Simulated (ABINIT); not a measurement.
# CdI2 (P-3m1): how ε∞ follows the gap

The empty bands of CdI2 (P-3m1) are shifted up rigidly by Δ, and ε∞ along x is computed for each shift. x, y and z are the Cartesian axes of the input cell.

It takes space group P-3m1 (No. 164, trigonal). The conventional cell has a = 4.244 Å, b = 4.244 Å, c = 6.859 Å, α = 90.00°, β = 90.00°, γ = 120.00°. I on site d has 3 Cd at 2.99 Å as nearest neighbours. Cd on site a has 6 I at 2.99 Å as nearest neighbours.

Method: ABINIT 10.8.3, PBE, independent particles, k-mesh 9×9×5, Lorentzian half width 0.04 eV.

Launch of the response step: `optic optic.abi`. The series took 8.0 min in all, its band step included, on 4 threads of Intel(R) Xeon(R) Processor @ 2.70GHz, on a shared host.

```tsv
Δ (eV)	ε∞ along x
0.00	6.005
0.40	5.661
0.80	?
1.20	5.108
1.60	4.882
2.00	4.681
```

With one effective transition at E₀ and fixed dipole strength, ε∞ − 1 = A/(E₀ + Δ), so 1/(ε∞ − 1) is linear in Δ.

Working, on the rows shown:

| x = Δ (eV) | y = 1/(ε∞ − 1) |
| --- | --- |
| 0 | 0.1998 |
| 0.4 | 0.214546 |
| 1.2 | 0.243427 |
| 1.6 | 0.257599 |
| 2 | 0.271665 |

Means: x̄ = 1.04, ȳ = 0.23741. Σ(x − x̄)(y − ȳ) = 0.0989, Σ(x − x̄)² = 2.752. Slope = 0.0989 / 2.752 = 0.03594; intercept = ȳ − slope · x̄ = 0.20003. Turned back into ε∞ along x, the line misses the rows shown by at most 0.0058.

Question: Fill in the last column of the withheld row.

Answer: At x = 0.8 the line gives y = 0.22878, that is 5.371. The run gave 5.365, so the interpolation is off by 0.006, 0.5 % of the range in the table.

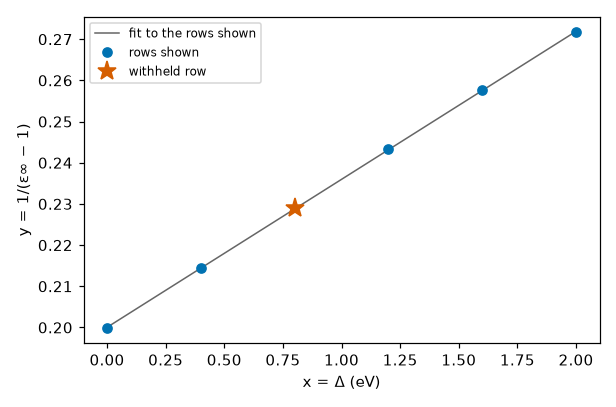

Refitted with all rows, the slope is 0.03592 and the intercept 0.20011. These give E₀ = intercept/slope = 5.6 eV, far above the least direct gap of 2.62 eV: most of the screening comes from transitions well over the edge. Over the first step ε∞ falls by 14 % per eV. The cell comes from an older database entry, whose edges can be off by a per cent or so. Excitons are left out and so are local fields; PBE gaps are as a rule too small. The values come from a sum over the points of one k-mesh and carry its error, which grows as the direct gap shrinks. Spin-orbit coupling is left out.

[Logs are printed without paths, hosts, clocks, repeated set-up lines and the standing remarks that a program may print on its own settings, such as how far it seeks lower states.]
